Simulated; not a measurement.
# SnO₂: the gap under uniform expansion and compression

Cassiterite (SnO₂), tetragonal, space group P4₂/mnm (No. 136); a = 4.758 Å and c = 3.200 Å. The volume was set and the cell shape and atoms relaxed; bands by the unnamed code with r²SCAN. The gap is that between the band edges, searched over the whole zone.

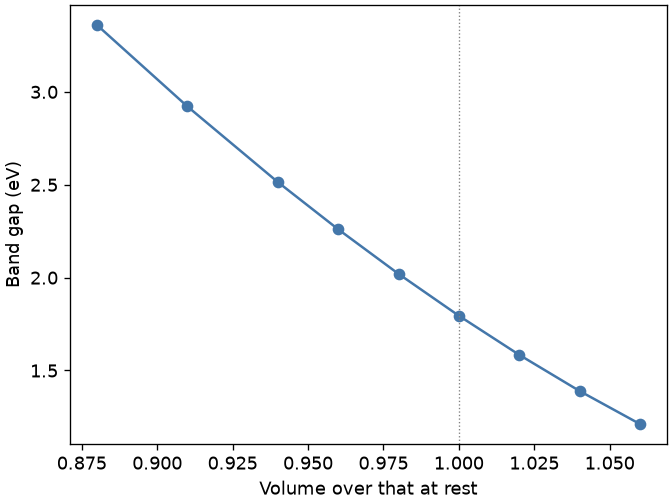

Around the cell at rest the gap narrows as the crystal expands: dE_g/d(ln V) is −10.9 eV, or 54 meV/GPa. The gap is direct, at Γ, at every volume shown. Gaps from r²SCAN tend to fall short of measured ones. Spin–orbit coupling is left out.

Values given without a source come from calculations.

Wall times in the study that this comes from, which may hold more runs than are used here (unnamed code, r2SCAN, SnO2, 6 atoms, cutoff 600 eV), all on 4 threads of Intel Xeon at 2.50GHz (Skylake/Cascade Lake), shared host:

| run | k-mesh | dense mesh | runs | wall time |
| --- | --- | --- | --- | --- |
| SCF | 4×4×6 | – | 1 | 9.6 s |
| cell relaxation | 6×6×8 | – | 11 | 30 to 66 s each |
| SCF, dense-mesh levels and bands, from a saved state | 6×6×8 | 8×8×10 | 7 | 19 to 25 s each |
| SCF and states at listed k-points, from a saved state | 6×6×8 | – | 9 | 17 to 23 s each |
| SCF, dense-mesh levels and bands, from a saved state | 6×6×8 | 6×6×10 | 2 | 16 to 20 s each |

Each time is that of one step. Some steps read the files of earlier runs, which need not all be listed here.
